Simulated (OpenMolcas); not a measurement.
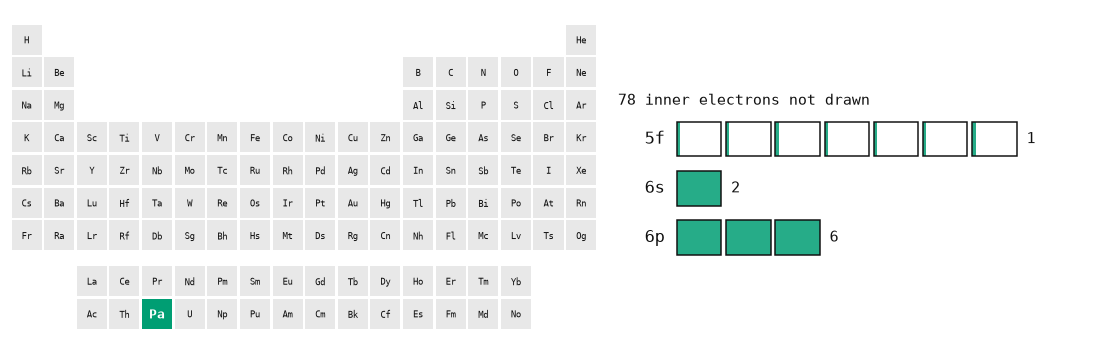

**Figure 1.** Left, the place of protactinium in the periodic table; right, the outer shells of the leading configuration of the lowest level: a box for each of the 2l + 1 orbitals, shaded by the share of the shell that is filled, with the electron count at the right.

## Run report: Pa⁴⁺, multiconfigurational calculation

- system: Pa⁴⁺, among 3 point charges of −2 e at 2.46 Å, trigonal planar (D3h), whose field is part of the energies.
- method: state-averaged CASSCF, active space 1 electron in the shell 5f, basis ANO-RCC-VDZP, DKH2 scalar Hamiltonian, spin-orbit coupling by RASSI with atomic mean-field integrals (OpenMolcas)

**Input file**
```
&GATEWAY
Coord
1

Pa 0.0 0.0 0.0
Basis=ANO-RCC-VDZP
Group=NoSym
NoMove
AngMom=0.0 0.0 0.0
AMFI
XField
3 Angstrom 0
2.460000 0.000000 0.000000 -2.000000
-1.230000 2.130422 0.000000 -2.000000
-1.230000 -2.130422 0.000000 -2.000000
&SEWARD
&RASSCF
FileOrb=start.orb
Symmetry=1
Spin=2
nActEl=1 0 0
Inactive=43
Ras2=7
CIRoot=7 7 1
SDav=7
CIMx=300
Iter=120 100
PrWF=0.3
OrbListing=Nothing
MaxOrb=0
>>> COPY $Project.JobIph JOB001
&RASSI
NrOfJobIphs=1 7
1 2 3 4 5 6 7
IphNames
JOB001
EJob
SpinOrbit
DIPRint=1.0
SOCoupling=1000.0
Subsets=2
Property=9
'ANGMOM' 1 'ANGMOM' 2 'ANGMOM' 3 'MLTPL  1' 1 'MLTPL  1' 2 'MLTPL  1' 3
'AMFI' 1 'AMFI' 2 'AMFI' 3
SOProperty=3
'ANGMOM' 1 'ANGMOM' 2 'ANGMOM' 3
```

The file start.orb holds starting orbitals from an earlier step. A driver script formed the levels outside the program, from RASSI's spin-orbit matrix and the active-space energies, averaged over the components of each term or state.

Run as:
```bash
OMP_NUM_THREADS=1 MOLCAS_MEM=2252 MOLCAS_PROJECT=a pymolcas a.inp > a.log  # once for each step of the input, in one work folder
```

**The program's output (extracts)**
```
--- SEWARD ---
Basis set label: PA.ANO-RCC...8S7P5D3F1G.

      Electronic valence basis set:
      ------------------
      Associated Effective Charge  91.000000 au
      Associated Actual Charge     91.000000 au
      Nuclear Model: Point charge

      Shell  nPrim  nBasis  Cartesian Spherical Contaminant
         s      27       8        X
         p      24       7        X
         d      18       5                 X
         f      14       3                 X
         g       6       1                 X
                  Relativistic Douglas-Kroll-Hess integrals:
                    - DKH order of Hamiltonian: 2
                    - DKH order of Properties : 0
                  Atomic mean-field integrals
--- RASSCF ---
Wave function specifications:
      -----------------------------

      Number of closed shell electrons          86
      Number of electrons in active shells       1
      Max number of holes in RAS1 space          0
      Max nr of electrons in RAS3 space          0
      Number of inactive orbitals               43
      Number of active orbitals                  7
      Number of secondary orbitals              34
      Spin quantum number                      0.5
      State symmetry                             1
Orbital specifications:
      -----------------------

      Symmetry species                           1
                                                 a
      Frozen orbitals                            0
      Inactive orbitals                         43
      Active orbitals                            7
      RAS1 orbitals                              0
      RAS2 orbitals                              7
      RAS3 orbitals                              0
      Secondary orbitals                        34
      Deleted orbitals                           0
      Number of basis functions                 84
      Number of CSFs                             7
      Number of root(s) required                 7
      Iter CI   SX   CI       RASSCF       Energy    max ROT     max BLB   max BLB  Level Ln srch  Step   QN
          iter iter root      energy       change     param      element    value   shift minimum  type update
 Nr of preliminary CI iterations:   1
      Total energies have been shifted. Add               -27000.00 au
        1   1    9    0  -180.49825911    0.00E+00  -1.38E-01*  42  54 1  2.34E-01*  0.41   0.00    SX    NO
        2   1    8    0  -180.59978988   -1.02E-01*  2.13E-02   38  67 1  4.78E-02*  0.51   0.00    SX    NO
        3   1    8    0  -180.60508547   -5.30E-03*  1.23E-02   41  53 1  1.81E-02*  0.50   0.00    SX    NO
        4   1    7    0  -180.60565997   -5.75E-04*  8.45E-03   42  59 1 -5.97E-03*  0.50   0.00    SX    NO
        5   1    7    0  -180.60575867   -9.87E-05*  7.00E-03   42  59 1 -2.84E-03*  0.50   1.85    LS   YES
        6   1    6    0  -180.60578493   -2.63E-05*  4.25E-03   37  66 1 -1.24E-03*  0.50   1.02    QN   YES
        7   1    6    0  -180.60579116   -6.24E-06*  3.05E-03   41  53 1 -6.52E-04*  0.50   1.72    LS   YES
        8   1    6    0  -180.60579250   -1.33E-06*  2.58E-03   24  44 1 -6.31E-04*  0.50   1.01    QN   YES
        9   1    6    0  -180.60579384   -1.35E-06* -1.92E-03   41  68 1  1.90E-04*  0.50   1.40    QN   YES
       10   1    6    0  -180.60579417   -3.27E-07* -8.74E-04   42  54 1  1.07E-04*  0.50   1.34    QN   YES
       11   1    5    0  -180.60579423   -6.25E-08*  2.22E-04   41  53 1  5.20E-05   0.50   1.27    QN   YES
       12   1    4    0  -180.60579424   -8.24E-09  -7.30E-05   43  47 1 -1.16E-05   0.50   1.29    QN   YES
      Convergence after 12 iterations
       13   1    4    0  -180.60579424   -1.42E-09  -7.30E-05   42  71 1  5.25E-06   0.50   1.29    QN   YES
      Natural orbitals and occupation numbers for root  1
      sym 1:   0.000000  -0.000000  -0.000000   1.000000   0.000000   0.000000  -0.000000
      Natural orbitals and occupation numbers for root  2
      sym 1:   0.000000   0.000000   0.000000  -0.000000   1.000000  -0.000000   0.000000
      Natural orbitals and occupation numbers for root  3
      sym 1:   0.000000   0.000000   1.000000   0.000000  -0.000000  -0.000000   0.000000
::    RASSCF root number  1 Total energy: -27180.61559789
::    RASSCF root number  2 Total energy: -27180.61356621
::    RASSCF root number  3 Total energy: -27180.61356621
::    RASSCF root number  4 Total energy: -27180.60774554
::    RASSCF root number  5 Total energy: -27180.60774554
::    RASSCF root number  6 Total energy: -27180.59153664
::    RASSCF root number  7 Total energy: -27180.59080168
--- RASSI ---
SPIN-FREE ENERGIES:
  (Shifted by EMIN (a.u.) =     -27180.6155978902)

 SF State       Relative EMIN(au)   Rel lowest level(eV)    D:o, cm**(-1)      L_eff

     1             0.0000000000        0.0000000000              0.0000         3.0
     2             0.0020316801        0.0552848321            445.9022         3.0
     3             0.0020316801        0.0552848321            445.9022         3.0
     4             0.0078523546        0.2136734546           1723.3926         3.0
     5             0.0078523546        0.2136734546           1723.3926         3.0
     6             0.0240612498        0.6547399617           5280.8339         3.0
     7             0.0247962121        0.6747393049           5442.1395         3.0
     Dipole printing threshold changed to   1.00000000E+00

++ Dipole transition strengths (spin-free states):
   -----------------------------------------------
     for osc. strength at least  1.00000000E+00

  ( Max oscillator strength is only    7.3035844611119333E-005 )
--
Eigenvalues of complex Hamiltonian:
   -----------------------------------
  (Shifted by EMIN (a.u.) =     -27180.6155978902)

 SO State       Relative EMIN(au)   Rel lowest level(eV)    D:o, cm**(-1)     J-value

     1            -0.0155649868        0.0000000000              0.0000         2.5
     2            -0.0155649868        0.0000000000              0.0000         2.5
     3            -0.0104538498        0.1390811246           1121.7649         2.1
     4            -0.0104538498        0.1390811246           1121.7649         2.1
     5             0.0034344525        0.5170010827           4169.8949         1.3
     6             0.0034344525        0.5170010827           4169.8949         1.3
     7             0.0133350685        0.7864105694           6342.8290         3.5
     8             0.0133350685        0.7864105694           6342.8290         3.5
     9             0.0163877829        0.8694791581           7012.8224         3.2
    10             0.0163877829        0.8694791581           7012.8224         3.2
    11             0.0244150387        1.0879119184           8774.6014         2.5
    12             0.0244150387        1.0879119184           8774.6014         2.5
    13             0.0370720253        1.4323260687          11552.4888         1.4
    14             0.0370720253        1.4323260687          11552.4888         1.4
Weights of the five most important spin-orbit-free states for each spin-orbit state.

 SO State  Total energy (au)           Spin-free states, spin, and weights
 -------------------------------------------------------------------------------------------------------
    1        -0.015565       1 0.5  0.4614    2 0.5  0.2693    3 0.5  0.2693    4 0.5  0.0000    5 0.5  0.0000
    2        -0.015565       1 0.5  0.4614    2 0.5  0.2693    3 0.5  0.2693    4 0.5  0.0000    5 0.5  0.0000
    3        -0.010454       4 0.5  0.3120    5 0.5  0.3120    3 0.5  0.1880    2 0.5  0.1880    1 0.5  0.0000
    4        -0.010454       4 0.5  0.3120    5 0.5  0.3120    3 0.5  0.1880    2 0.5  0.1880    1 0.5  0.0000
    5         0.003434       6 0.5  0.3079    7 0.5  0.2940    5 0.5  0.1990    4 0.5  0.1990    1 0.5  0.0000
    6         0.003434       6 0.5  0.3079    7 0.5  0.2940    5 0.5  0.1990    4 0.5  0.1990    1 0.5  0.0000
    7         0.013335       1 0.5  0.5386    2 0.5  0.2307    3 0.5  0.2307    5 0.5  0.0000    4 0.5  0.0000
    8         0.013335       1 0.5  0.5386    2 0.5  0.2307    3 0.5  0.2307    5 0.5  0.0000    4 0.5  0.0000
    9         0.016388       3 0.5  0.3120    2 0.5  0.3120    5 0.5  0.1880    4 0.5  0.1880    1 0.5  0.0000
   10         0.016388       3 0.5  0.3120    2 0.5  0.3120    5 0.5  0.1880    4 0.5  0.1880    1 0.5  0.0000
   11         0.024415       4 0.5  0.3009    5 0.5  0.3009    6 0.5  0.2096    7 0.5  0.1886    1 0.5  0.0000
   12         0.024415       4 0.5  0.3009    5 0.5  0.3009    6 0.5  0.2096    7 0.5  0.1886    1 0.5  0.0000
```

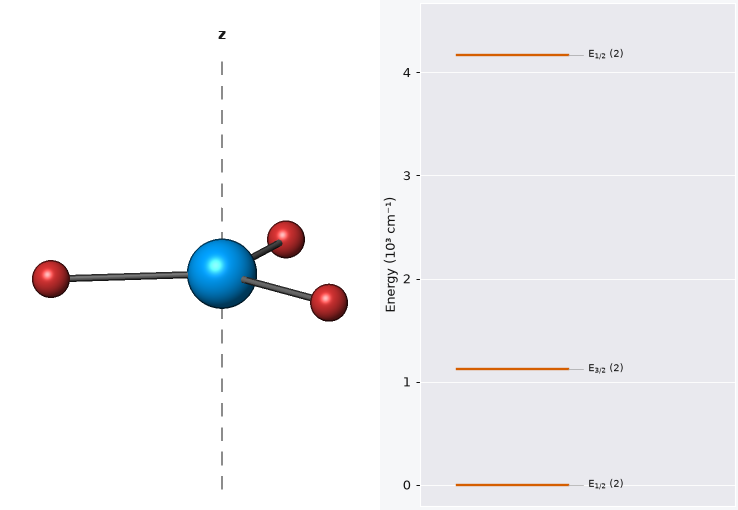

**Figure 2.** Pa⁴⁺ (5f) among 3 point charges of −2 e at 2.46 Å, arranged as: trigonal planar (D3h), with its levels. Labels give the representation in O, Td, D4 or D3 as the site allows (double group for half-integer spin) where it could be assigned and, in brackets, the degeneracy; spin-free states, where drawn, share the zero of the spin-orbit levels. The ground level is E₁/₂, a Kramers doublet, 100 % from states of spin multiplicity 2, effective J = 2.50, with |mJ| = 1/2 the largest share (100 %). Its principal g values are 0.92, 2.52 and 2.52, easy-plane. The next level lies at 1,120 cm⁻¹ (E₃/₂). The lowest J multiplet spreads over 4,170 cm⁻¹.

**Results in brief**

- outcome: converged
- energy of the lowest spin-free term: −27180.61560 hartree
- energy of the lowest spin-orbit level: −27180.63116 hartree
- largest spread among components of a term: 0.0 cm⁻¹
- hardware: 1 CPU thread, shared host
- wall time: 4.9 s

**Notes**

Limits: point charges have no covalency.
